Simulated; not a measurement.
**V_Th in ThCl4 (I4_1/amd), charge −4**

Wanted: the geometry of V_Th at charge −4 in ThCl4 (I4_1/amd), and the states that it brings. We take a cell of 80 host atoms with 1 Th taken out.

Method: plane-wave PAW DFT, PBEsol; relaxation and single points of a defect supercell at fixed charge in a uniform background.

**1. The structure**

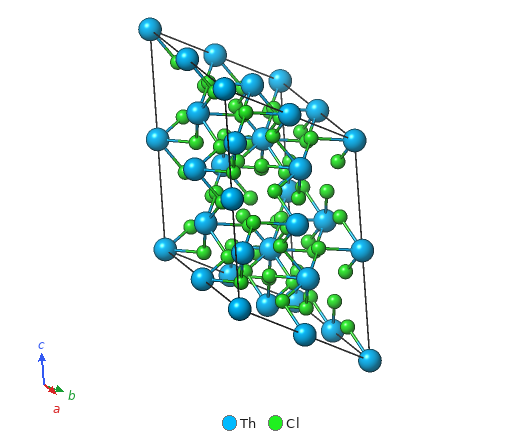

The starting structure, seen slightly off an axis (thorium blue, chlorine green). Bonds to atoms that aren't drawn are left out. Some periodic images of atoms are drawn too.

The cell holds 79 atoms: 15 Th and 64 Cl. Cell: a = 14.105 Å, b = 14.105 Å, c = 14.105 Å, α = 106.4°, β = 106.4°, γ = 115.8°. It derives from ThCl4 (space group I4_1/amd). Nearest the centre at fractional (0.500, 0.500, 0.500): Cl74 at 2.71 Å, Cl9 at 2.71 Å, Cl48 at 2.71 Å, Cl53 at 2.71 Å, Cl10 at 2.89 Å, Cl75 at 2.89 Å, Cl14 at 2.89 Å, Cl67 at 2.89 Å. The cell carries charge −4.

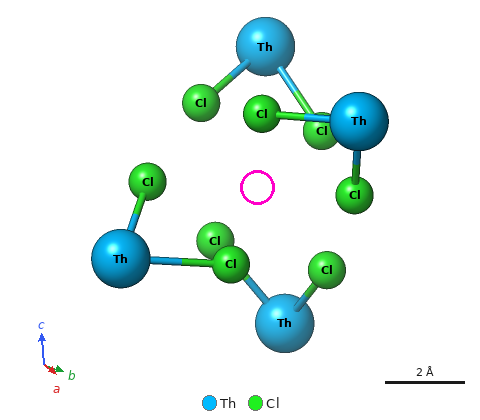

The atoms within 5 Å of the centre. A ring marks the centre wherever it is empty.

Structure file:

```xyz
79
Lattice="-8.4479 8.4479 7.4973 8.4479 -8.4479 7.4973 8.4479 8.4479 -7.4973" Properties=species:S:1:pos:R:3 pbc="T T T"
Th    0.0000    4.2239    1.8743
Th    0.0000    0.0000    0.0000
Cl    4.2239   -1.5671    3.2005
Cl    1.5671    0.0000    5.0748
Cl    2.6568    0.0000    0.5482
Cl    0.0000    1.5671    2.4225
Cl    4.2239    2.6568   -1.3261
Cl    5.7911    0.0000    0.5482
Cl    4.2239    1.5671    3.2005
Cl    2.6568    4.2239    1.3261
Th    4.2239    8.4479   -1.8743
Th    4.2239    4.2239   -3.7487
Cl    8.4479    2.6568   -0.5482
Cl    5.7911    4.2239    1.3261
Cl    6.8807    4.2239   -3.2005
Cl    4.2239    5.7911   -1.3261
Cl    8.4479    6.8807   -5.0748
Cl   10.0150    4.2239   -3.2005
Cl    8.4479    5.7911   -0.5482
Cl    6.8807    8.4479   -2.4225
Th    4.2239    0.0000    5.6230
Th    4.2239   -4.2239    3.7487
Cl    8.4479   -5.7911    6.9491
Cl    5.7911   -4.2239    8.8235
Cl    6.8807   -4.2239    4.2969
Cl    4.2239   -2.6568    6.1712
Cl    8.4479   -1.5671    2.4225
Cl   10.0150   -4.2239    4.2969
Cl    8.4479   -2.6568    6.9491
Cl    6.8807    0.0000    5.0748
Th    8.4479    4.2239    1.8743
Th    8.4479    0.0000    0.0000
Cl   12.6718   -1.5671    3.2005
Cl   10.0150    0.0000    5.0748
Cl   11.1046    0.0000    0.5482
Cl    8.4479    1.5671    2.4225
Cl   12.6718    2.6568   -1.3261
Cl   14.2389    0.0000    0.5482
Cl   12.6718    1.5671    3.2005
Cl   11.1046    4.2239    1.3261
Th   -4.2239    8.4479    5.6230
Th   -4.2239    4.2239    3.7487
Cl    0.0000    2.6568    6.9491
Cl   -2.6568    4.2239    8.8235
Cl   -1.5671    4.2239    4.2969
Cl   -4.2239    5.7911    6.1712
Cl    0.0000    6.8807    2.4225
Cl    1.5671    4.2239    4.2969
Cl    0.0000    5.7911    6.9491
Cl   -1.5671    8.4479    5.0748
Th    0.0000   12.6718    1.8743
Th    0.0000    8.4479    0.0000
Cl    4.2239    6.8807    3.2005
Cl    1.5671    8.4479    5.0748
Cl    2.6568    8.4479    0.5482
Cl    0.0000   10.0150    2.4225
Cl    4.2239   11.1046   -1.3261
Cl    5.7911    8.4479    0.5482
Cl    4.2239   10.0150    3.2005
Cl    2.6568   12.6718    1.3261
Th    0.0000    4.2239    9.3717
Th    0.0000    0.0000    7.4973
Cl    4.2239   -1.5671   10.6978
Cl    1.5671    0.0000   12.5721
Cl    2.6568    0.0000    8.0455
Cl    0.0000    1.5671    9.9199
Cl    4.2239    2.6568    6.1712
Cl    5.7911    0.0000    8.0455
Cl    4.2239    1.5671   10.6978
Cl    2.6568    4.2239    8.8235
Th    4.2239    8.4479    5.6230
Cl    8.4479    2.6568    6.9491
Cl    5.7911    4.2239    8.8235
Cl    6.8807    4.2239    4.2969
Cl    4.2239    5.7911    6.1712
Cl    8.4479    6.8807    2.4225
Cl   10.0150    4.2239    4.2969
Cl    8.4479    5.7911    6.9491
Cl    6.8807    8.4479    5.0748
```

The host's dielectric constants go in as inputs: (4.05, 4.05, 3.65) for the electrons alone, (11.69, 11.69, 6.61) with the ions, computed on the host (DFPT, PBEsol).

The cell's shortest repeat is 14.1 Å.

**2. Geometry, PBEsol**

Random displacements of about 0.05 Å break the site symmetry at the start, so that the relaxation can reach a distorted minimum if there is one. Forces are taken at the zone centre alone. The cell holds 4 electrons more than the neutral one, with a uniform background that keeps it neutral on the whole.

File qm4.relax/input.yaml:

```yaml
crystal:
  lattice:
    - [-4.22392626, 4.22392626, 3.74866518]
    - [4.22392626, -4.22392626, 3.74866518]
    - [4.22392626, 4.22392626, -3.74866518]
  atoms:
    - { symbol: Th, position: [0.75, 0.25, 0.5] }
    - { symbol: Th, position: [0.0, 0.0, 0.0] }
    - { symbol: Cl, position: [0.241373, 0.92688, 0.314493] }
    - { symbol: Cl, position: [0.67688, 0.862387, 0.185507] }
    - { symbol: Cl, position: [0.07312, 0.387613, 0.314493] }
    - { symbol: Cl, position: [0.508627, 0.32312, 0.185507] }
    - { symbol: Cl, position: [0.137613, 0.32312, 0.814493] }
    - { symbol: Cl, position: [0.07312, 0.758627, 0.685507] }
    - { symbol: Cl, position: [0.612387, 0.92688, 0.685507] }
    - { symbol: Cl, position: [0.67688, 0.491373, 0.814493] }
  supercell: [2, 2, 2]
  defects: [{ vacancy: 71 }]
total_charge: -4
basis:
  ecutwfc: 420
  xc_grid: 2
hamiltonian:
  xc: pbesol
  pseudopotentials: { kind: paw, paw: { folder: soft_1 }, xc_functional: pbe }
kpoints:
  mp_grid: { grid: [1, 1, 1] }
scf:
  occupations: { method: fixed }
  max_iter: 100
output:
  forces: true
  charged_corrections:
    epsilon: [4.05, 4.05, 3.65]
    static_epsilon: [11.69, 11.69, 6.61]
    defect_position: [0.5, 0.5, 0.5]
relax:
  f_tol: 0.02
  max_steps: 60
  random_displacement: { amplitude: 0.05, seed: 8684 }
checkpoint:
  write: "../qm4.relax.run"
  compress: false
  write_wavefunctions: true
  write_every: 100000
```

Run with:

```
$ dft run input.yaml --threads 8 --pin off --max-ram 17899MiB --backend cpu --events-out ev --progress --plain --runs-dir out
```

Numbers of over 12 decimals in the logs are rounded to 6 here.

Output:

```text
[... repeated set-up lines and file paths are left out, and long positions are rounded to six places ...]
Engine: dft, aarch64-unknown-linux-gnu
Pseudopotentials: kind: paw
Pseudopotential: Th, paw, valence charge 12, recommended cutoff 420 eV (normal), soft_1/Th.paw
Pseudopotential: Cl, paw, valence charge 7, recommended cutoff 420 eV (normal), soft_1/Cl.paw
Functional definition: PBEsol
  exchange = pbesol_x
  correlation = pbesol_c
Crystal: 79 atoms, lattice volume = 2140.224 Å³
Basis set: ecut = 420 eV, 41909 PW (Γ), exchange–correlation on 192×192×192 points (8 copies of the dense FFT grid, shifted against one another)
Bands: 395, of which v1, the nominal top of the filled ones, is band 316 counted from 1 (315 counted from 0)
Symmetry: 1 space group operations
k-points: 1
Non-local potential: Th, projectors of the file, l = 0: 3, l = 1: 2, l = 2: 2, l = 3: 3
Non-local potential: Cl, projectors of the file, l = 0: 2, l = 1: 2, l = 2: 1
PAW form: soft (Blöchl's): semilocal exchange-correlation on the pseudo side does not see the compensation charge
PAW frozen core: Th, regenerated for the run's functional, and the local potential with it (the file was generated under x = pbe(κ = 0.804, μ = 0.219515), c = pbe(β = 0.066725))
PAW frozen core: Cl, regenerated for the run's functional, and the local potential with it (the file was generated under x = pbe(κ = 0.804, μ = 0.219515), c = pbe(β = 0.066725))
PAW one-centre angular grid: Th, 590 points (default); XC on 64 Gauss nodes
PAW one-centre angular grid: Cl, 110 points (default); XC on 64 Gauss nodes
Initial density: superposition of atomic densities (chi_scale 0.1, normalization cell, long waves kept (reshape's long-wave potential 0.44 eV rms))
Initial wavefunctions: pseudopotential atomic-orbital guess
Functional: x = pbesol(κ = 0.804, μ = 0.123457), c = pbesol(β = 0.046)
SCF iter   1: F=—  HF=-264018.130485 eV  |F-HF|=—  |Δ(HF+E_count)|=         —  Δρ=1.26e-1  dr2=1.34e3  ethr=3.10e-3  ⟨swp⟩=4.0  Hψ=1292  notcnv=0  defer=50
preconditioner: auto → Resta (q_TF=auto, 2.226 Å⁻¹)  ε∞=10.4  [insulator: Δε(μ)=0.004 eV  Ē_g=5.924 eV  n_scr=364 (ndim 8)  ℏωp=18.2 eV  f_vac=0.016  ε∞_Penn≈10.4]
SCF iter   2: F=—  HF=-263999.859124 eV  |F-HF|=—  |Δ(HF+E_count)|=    1.83e1  Δρ=5.42e-2  dr2=1.31e2  ethr=3.10e-3  ⟨swp⟩=10.0  Hψ=1334  notcnv=0  defer=76
SCF iter   3: F=—  HF=-263972.936210 eV  |F-HF|=—  |Δ(HF+E_count)|=    2.69e1  Δρ=3.28e-2  dr2=5.65e1  ethr=3.10e-3  ⟨swp⟩=4.0  Hψ=764  notcnv=0  defer=77
SCF iter   4: F=—  HF=-263955.876381 eV  |F-HF|=—  |Δ(HF+E_count)|=    1.71e1  Δρ=7.41e-3  dr2=5.30e0  ethr=3.10e-3  ⟨swp⟩=6.0  Hψ=856  notcnv=0  defer=72
SCF iter   5: F=—  HF=-263954.768944 eV  |F-HF|=—  |Δ(HF+E_count)|=    1.11e0  Δρ=3.54e-3  dr2=1.66e0  ethr=8.39e-4  ⟨swp⟩=4.0  Hψ=806  notcnv=0  defer=75
SCF iter   6: F=—  HF=-263954.521404 eV  |F-HF|=—  |Δ(HF+E_count)|=   2.48e-1  Δρ=2.38e-3  dr2=6.40e-1  ethr=2.63e-4  ⟨swp⟩=4.0  Hψ=529  notcnv=0  defer=72
SCF iter   7: F=—  HF=-263954.439413 eV  |F-HF|=—  |Δ(HF+E_count)|=   8.20e-2  Δρ=1.64e-3  dr2=2.57e-1  ethr=1.01e-4  ⟨swp⟩=4.0  Hψ=472  notcnv=0  defer=77
SCF iter   8: F=—  HF=-263954.400378 eV  |F-HF|=—  |Δ(HF+E_count)|=   3.90e-2  Δρ=8.60e-4  dr2=6.85e-2  ethr=4.07e-5  ⟨swp⟩=4.0  Hψ=374  notcnv=0  defer=77
SCF iter   9: F=—  HF=-263954.390256 eV  |F-HF|=—  |Δ(HF+E_count)|=   1.01e-2  Δρ=3.93e-4  dr2=1.16e-2  ethr=1.08e-5  ⟨swp⟩=6.0  Hψ=702  notcnv=0  defer=77
SCF iter  10: F=—  HF=-263954.387525 eV  |F-HF|=—  |Δ(HF+E_count)|=   2.73e-3  Δρ=6.25e-5  dr2=2.61e-4  ethr=1.83e-6  ⟨swp⟩=3.0  Hψ=798  notcnv=0  defer=77
SCF iter  11: F=—  HF=-263954.387346 eV  |F-HF|=—  |Δ(HF+E_count)|=   1.79e-4  Δρ=2.32e-5  dr2=3.81e-5  ethr=4.13e-8  ⟨swp⟩=3.0  Hψ=587  notcnv=0  defer=76
SCF iter  12: F=-263954.387364 eV  HF=-263954.387364 eV  |F-HF|=5.77e-7  |Δ(HF+E_count)|=   1.83e-5  Δρ=9.22e-6  dr2=4.81e-6  ethr=1.58e-9  ⟨swp⟩=6.0  Hψ=1430  notcnv=0
SCF 1 converged in 12 iterations: F = -263954.387364 eV  dr2 = 4.81e-6
  greatest PAW one-centre occupation: 0.980 electrons in one spin orbital (limit 2), on the Th atom at site 61 (counted from 0), in its partial waves of l = 0
relax step   1: F+E_penalty+E_count = -263954.38736367 eV  Δ(F+E_penalty+E_count) = +0.000e0 eV  max|allowed force component| = 3.622e0 eV/Å  Δτ_max = 0.0000 Å  (12 SCF iters, dr2 threshold 1.00e-5 eV, accepted)
[... the SCF cycles and remarks between the steps are left out from here to the last step ...]
relax step   2: F+E_penalty+E_count = -263957.60850399 eV  Δ(F+E_penalty+E_count) = -3.221e0 eV  max|allowed force component| = 7.991e-1 eV/Å  Δτ_max = 0.1976 Å  (7 SCF iters, dr2 threshold 1.00e-4 eV, accepted)
relax step   3: F+E_penalty+E_count = -263958.21433837 eV  Δ(F+E_penalty+E_count) = -6.058e-1 eV  max|allowed force component| = 2.376e-1 eV/Å  Δτ_max = 0.1949 Å  (6 SCF iters, dr2 threshold 3.99e-5 eV, accepted)
relax step   4: F+E_penalty+E_count = -263958.32065151 eV  Δ(F+E_penalty+E_count) = -1.063e-1 eV  max|allowed force component| = 8.084e-2 eV/Å  Δτ_max = 0.1567 Å  (6 SCF iters, dr2 threshold 3.53e-6 eV, accepted)
relax step   5: F+E_penalty+E_count = -263958.32771485 eV  Δ(F+E_penalty+E_count) = -7.063e-3 eV  max|allowed force component| = 8.865e-2 eV/Å  Δτ_max = 0.1263 Å  (7 SCF iters, dr2 threshold 5.78e-7 eV, accepted)
relax step   6: F+E_penalty+E_count = -263958.36382573 eV  Δ(F+E_penalty+E_count) = -3.611e-2 eV  max|allowed force component| = 1.746e-2 eV/Å  Δτ_max = 0.0847 Å  (7 SCF iters, dr2 threshold 9.10e-7 eV, accepted)
relax step   7: F+E_penalty+E_count = -263958.36382576 eV  Δ(F+E_penalty+E_count) = -3.335e-8 eV  max|allowed force component| = 1.749e-2 eV/Å  Δτ_max = 0.0000 Å  (2 SCF iters, accepted)
SCF iter   1: F=—  HF=-263958.365609 eV  |F-HF|=—  |Δ(HF+E_count)|=         —  Δρ=2.83e-4  dr2=1.84e-3  ethr=3.36e-6  ⟨swp⟩=5.0  Hψ=855  notcnv=0  defer=77
SCF iter   2: F=—  HF=-263958.365275 eV  |F-HF|=—  |Δ(HF+E_count)|=   3.34e-4  Δρ=1.43e-4  dr2=3.90e-4  ethr=2.92e-7  ⟨swp⟩=2.0  Hψ=591  notcnv=0  defer=74
SCF iter   3: F=—  HF=-263958.365249 eV  |F-HF|=—  |Δ(HF+E_count)|=   2.53e-5  Δρ=3.38e-5  dr2=2.95e-5  ethr=6.18e-8  ⟨swp⟩=3.0  Hψ=611  notcnv=0  defer=56
SCF iter   4: F=—  HF=-263958.364966 eV  |F-HF|=—  |Δ(HF+E_count)|=   2.84e-4  Δρ=9.04e-6  dr2=3.62e-6  ethr=4.68e-9  ⟨swp⟩=2.0  Hψ=610  notcnv=0  defer=53
SCF iter   5: F=—  HF=-263958.364966 eV  |F-HF|=—  |Δ(HF+E_count)|=   4.54e-7  Δρ=3.12e-6  dr2=3.57e-7  ethr=5.73e-10  ⟨swp⟩=2.0  Hψ=650  notcnv=0  defer=53
SCF iter   6: F=-263958.364966 eV  HF=-263958.364966 eV  |F-HF|=1.28e-9  |Δ(HF+E_count)|=   2.50e-7  Δρ=1.26e-6  dr2=7.17e-8  ethr=1.58e-11  ⟨swp⟩=5.0  Hψ=1280  notcnv=0
SCF 8 converged in 6 iterations: F = -263958.364966 eV  dr2 = 7.17e-8
relax step   8: F+E_penalty+E_count = -263958.36496621 eV  Δ(F+E_penalty+E_count) = -1.140e-3 eV  max|allowed force component| = 1.372e-2 eV/Å  Δτ_max = 0.0206 Å  (6 SCF iters, accepted)
NSCF: frozen V_eff on 1 k-points
the band table was solved once a step of the walk had ended and its energy, with any forces and stress, was formed, with the checks that follow a solve (1784 applications of the Hamiltonian). They found nothing against the state; [...]
SCF converged after 6 iterations
Free energy (F): -263958.364966 eV
Harris-Foulkes:  -263958.364966 eV  (|F-HF|=1.28e-9)
Internal energy: -263958.364966 eV  (E = F + TS)
E sigma→0 (E₀):  -263958.364966 eV
Fermi energy:    4.331483 eV
--- Per-component energies (eV) ---
  E_band       = -2519.496471
  E_kinetic    = 13163.815681
  E_local      = -25163.612276  (includes V_loc(G=0)·N_el)
  E_nonlocal   = 4302.222226
  E_hartree    = 8135.555513
  E_xc         = -15747.233360
  E_vxc        = -10153.328023  (∫ρ·V_xc dr)
  E_paw        = -216164.236092  (= ΣΔE_a)
  E_vpaw       = -939.710604  (= ΣTr[D̂ρ^β])
  E_aug_tail   = 0.007073  (compensation charges beyond the density's cutoff)
  E_ewald      = -32491.959995
  E_core_change = 7.076262  (= ΣΔE_core)
  E_smearing   = -0.000000  (= −TS)
  E_closure    = 0.000000  (closes the sum)
  E_deformation_potential = -47.521176  (in the stress; not in F)
  Σ components = -263958.364966   (vs F -263958.364966, Δ=0.00e0)
--- Forces (eV/Å), atoms counted from 1 ---
  atom   1  Th     0.00336568    -0.00123009     0.00054634
  atom   2  Th     0.00051908    -0.00179330     0.00309459
  [... 6 atoms left out ...]
  atom   9  Cl     0.00078337    -0.00100551     0.00673953
  atom  10  Cl    -0.00951120     0.00028380     0.00539155
  [... 3 atoms left out ...]
  atom  14  Cl     0.00467391    -0.00223664     0.00212701
  [... 6 atoms left out ...]
  atom  21  Th     0.00023877     0.00346992     0.00224976
  [... 26 atoms left out ...]
  atom  48  Cl    -0.00247720     0.00185814    -0.00780072
  [... 4 atoms left out ...]
  atom  53  Cl    -0.00074432     0.00294640     0.00920690
  [... 13 atoms left out ...]
  atom  67  Cl    -0.00000558    -0.00943273    -0.00584687
  [... 3 atoms left out ...]
  atom  71  Th    -0.00516303    -0.00489680    -0.00241394
  [... 2 atoms left out ...]
  atom  74  Cl    -0.00091101    -0.00198587    -0.00287716
  atom  75  Cl     0.00463250     0.01372503    -0.00573032
  [... 4 atoms left out ...]
  max |Σ_I F_I| component: 5.80e-5 eV/Å
--- Charged-cell corrections in eV (Makov–Payne, q = -4.000 e, ε = [11.690, 11.690, 6.610]) ---
  F (periodic)     = -263958.364966  (uncorrected; the corrections below are reported, never added to it)
  E_corr1          = +2.670611  (monopole, q²α_M/2ε̄L, of the cell on which ε is isotropic)
  F Makov-Payne    = -263955.694355  (F + E_corr1; no measured alignment; for a localised charge, not one spread in a band: unchecked)
  no potential alignment in this run, which stands beside a crystal: run the host's input off dft write-host-input, and read the two finished runs by dft place-levels (neither reads a slab, a wire or a sheet, whose cell leaves a vacuum)
--- Band table (eV) ---
  k-point 0: bands = ["-34.4286", "-34.3804", "-34.3803", "-34.3799", [... 387 left out ...] "8.1180", "8.1186", "8.2328", "8.3271"]
--- Relaxed structure (8 steps of the walk, 8 accepted, 0 SCFs on fresh bases) ---
  F+E_penalty+E_count = -263958.36496621 eV   max|allowed force component| = 1.372e-2 eV/Å
  atoms:
    - { symbol: Th, position: [0.377483, 0.136363, 0.258113] }
    - { symbol: Th, position: [0.001711, -0.001992, -0.000424] }
    [... 6 atoms left out ...]
    - { symbol: Cl, position: [0.318931, 0.480211, 0.342022] }
    - { symbol: Cl, position: [0.307741, 0.205401, 0.394764] }
    [... 3 atoms left out ...]
    - { symbol: Cl, position: [0.309989, 0.413171, 0.605152] }
    [... 6 atoms left out ...]
    - { symbol: Th, position: [0.380539, 0.622816, 0.258479] }
    [... 26 atoms left out ...]
    - { symbol: Cl, position: [0.521609, 0.362518, 0.340609] }
    [... 4 atoms left out ...]
    - { symbol: Cl, position: [0.637620, 0.478299, 0.658786] }
    [... 13 atoms left out ...]
    - { symbol: Cl, position: [0.586912, 0.688479, 0.393135] }
    [... 3 atoms left out ...]
    - { symbol: Th, position: [0.863799, 0.622443, 0.741318] }
    [... 2 atoms left out ...]
    - { symbol: Cl, position: [0.521423, 0.681071, 0.659210] }
    - { symbol: Cl, position: [0.794798, 0.692549, 0.605011] }
    [... 4 atoms left out ...]
```

Elapsed: 61 s, on 8 threads of Arm Neoverse V2, shared host; peak memory 2.7 GiB; 7.6 min of CPU time.

Step by step:

```csv
step,energy less that of the first step (eV),largest force component (eV/Å)
1,0.0000,3.6224
2,-3.2211,0.7991
3,-3.8270,0.2376
4,-3.9333,0.0808
5,-3.9404,0.0887
6,-3.9765,0.0175
7,-3.9765,0.0175
8,-3.9776,0.0137
```

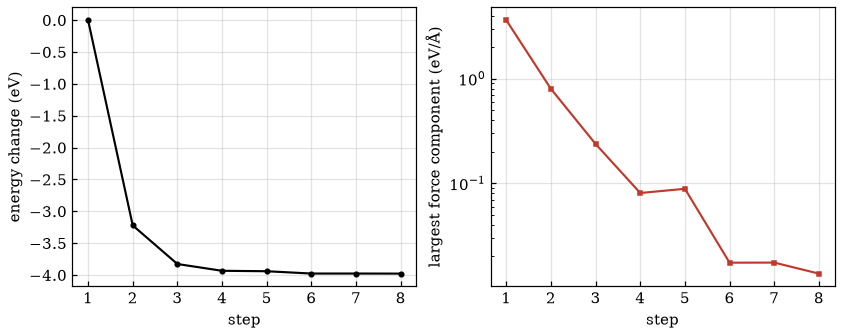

Energy and largest force along the relaxation.

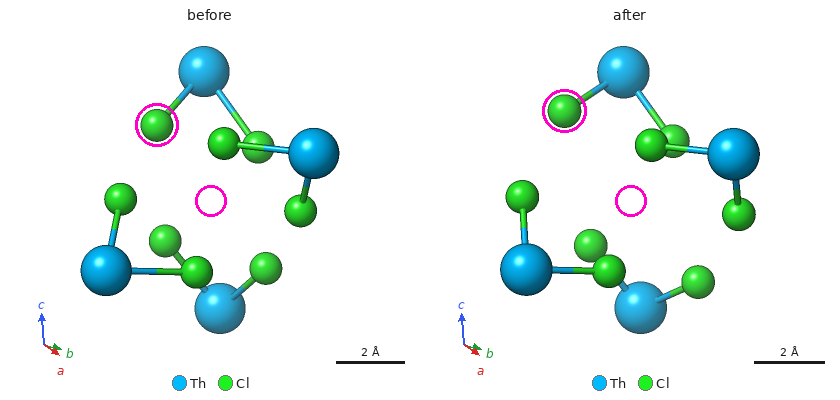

Before and after: the atoms that start within 5 Å of the centre. Cl14, which moves most, is ringed if it is among them. A ring with no atom in it marks the empty centre.

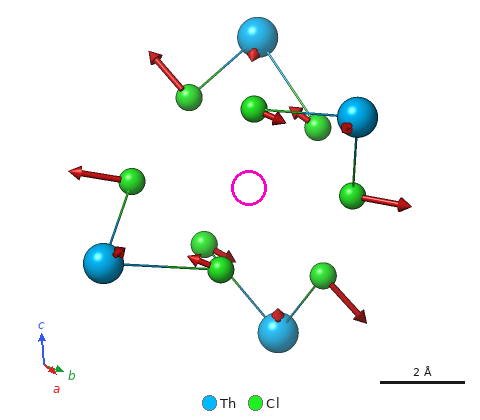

Displacements in the relaxation from the typed sites near the centre, exaggerated, the mean shift taken out; the longest in the cell stands for 0.48 Å. A ring marks the centre wherever it is empty.

The atoms that moved most (Å, from the sites as typed, ahead of the random displacement, the mean shift of all atoms taken out):

```csv
atom,dx,dy,dz,length
Cl14,0.191,0.022,-0.443,0.483
Cl67,-0.047,-0.189,0.441,0.482
Cl75,0.021,0.189,0.442,0.481
Cl10,-0.188,-0.019,-0.441,0.480
Cl9,0.026,-0.035,0.225,0.229
Cl74,0.035,0.001,-0.226,0.228
Cl53,-0.006,0.036,0.225,0.228
Cl48,-0.036,0.003,-0.224,0.227
```

The largest force component ends at 0.0137 eV/Å, within the tolerance of 0.02 eV/Å. The energy fell by 3.98 eV, counted from the randomly displaced start.

The atoms nearest to the centre after the run:

```csv
atom,distance (Å)
Cl53,2.706
Cl48,2.710
Cl74,2.713
Cl9,2.716
Cl10,3.356
Cl75,3.359
Cl14,3.362
Cl67,3.364
```

(Continued in part 2 of 2.)

[Logs are printed without paths, hosts, clocks, repeated set-up lines and the standing remarks that a program may print on its own settings, such as how far it seeks lower states.]

[Hosts, paths, dates, database ids (printed as entryN), source tags and the programs' standing remarks are cut or masked in the printed files.]

[A defect's name tells the site on which it was built; relaxed atoms can leave that site.]

[For some hosts the program warned that the k-mesh of the response run may be too coarse for force constants and the static dielectric constant; such warnings are not shown here.]
